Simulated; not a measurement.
# Thermal expansion of SrO

SrO (space group Fm3̄m, No. 225), with a = 5.160 Å. Computed with r²SCAN phonons from the program in the quasi-harmonic approximation.

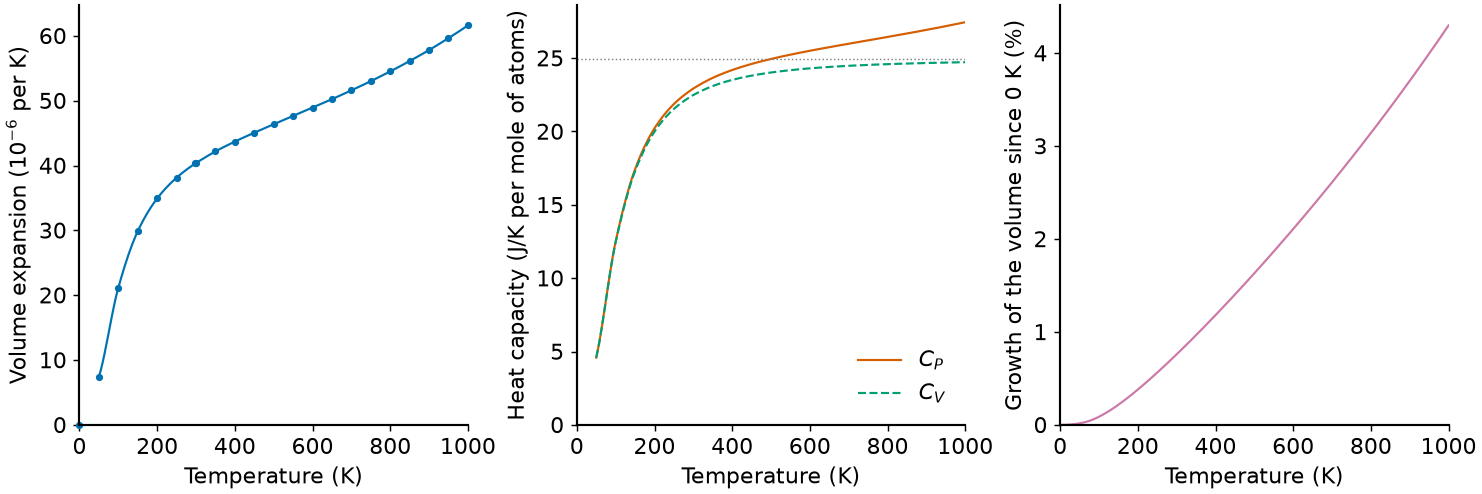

At 300 K the volume grows by 40.4 × 10⁻⁶ per kelvin, which is 13.5 × 10⁻⁶ for a length. At 1000 K the heat capacity at constant pressure exceeds that at constant volume by 2.7 J/K per mole of atoms. From 0 to 1000 K the volume grows by 4.30 % in all. The quasi-harmonic approximation behind this lets the phonons depend on the volume and on nothing else, which fails near melting.

Cost of the run (DFPT phonons and thermal expansion, r2SCAN, SrO, 2 atoms, k-mesh 8×8×8, cutoff 580 eV, q-mesh 4×4×4): 42 min of wall time on 4 threads of Arm Neoverse V1, shared host.
